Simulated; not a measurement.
# Density of states and valence spectrum of 1T-TiTe₂ monolayer

1T-TiTe₂ monolayer; a = 3.777 Å in the plane. A PBE calculation by the program (a plane-wave cutoff of 420 eV and 18 × 18 × 1 k-points). Each shell's density of states is weighted with its atomic cross section and broadened (Gaussian of 0.3 eV, Lorentzian of 0.1 eV). Atoms further below the surface count less.

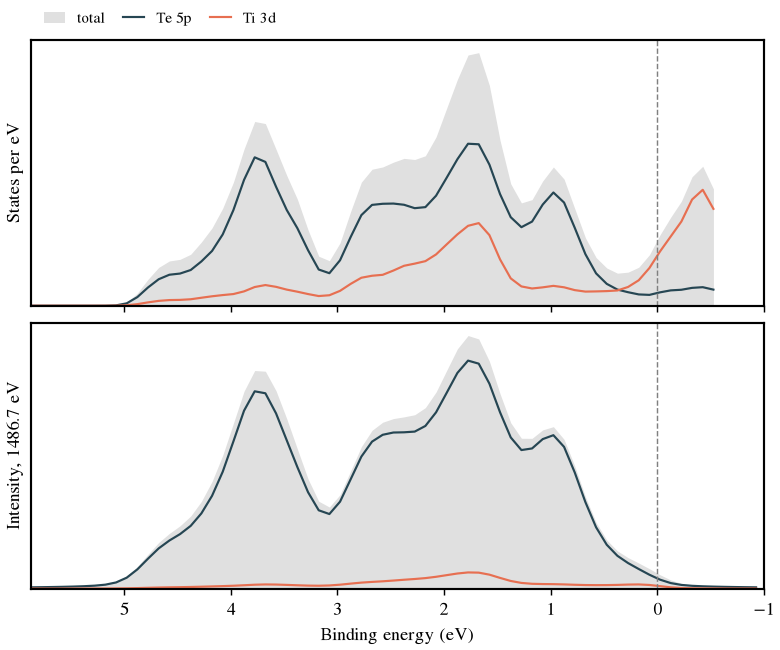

Of the filled states in the plot 69 % are Te 5p, but they give 90 % of the intensity that these states yield at 1486.7 eV, since their cross section per electron is the larger one. In the plot the spectrum peaks at 1.0 eV (Te 5p, 95 %), 1.8 eV (Te 5p, 90 %) and 3.8 eV (Te 5p, 91 %). Another strong line lies outside the plot: Te 5s at 10.5 eV.

The levels are Kohn–Sham ones, so measured peaks can lie elsewhere, and satellites and background are missing. Counted by oxidation states this would be a semiconductor: PBE makes gaps too small and may have closed this one. Spin–orbit coupling is left out; with Te it would split and shift some states.

Measured cost: 7.8 s on 4 threads of Arm Neoverse V1, shared host (SCF, bands and DOS, PBE, TiTe2, 3 atoms, k-mesh 18×18×1, cutoff 420 eV).
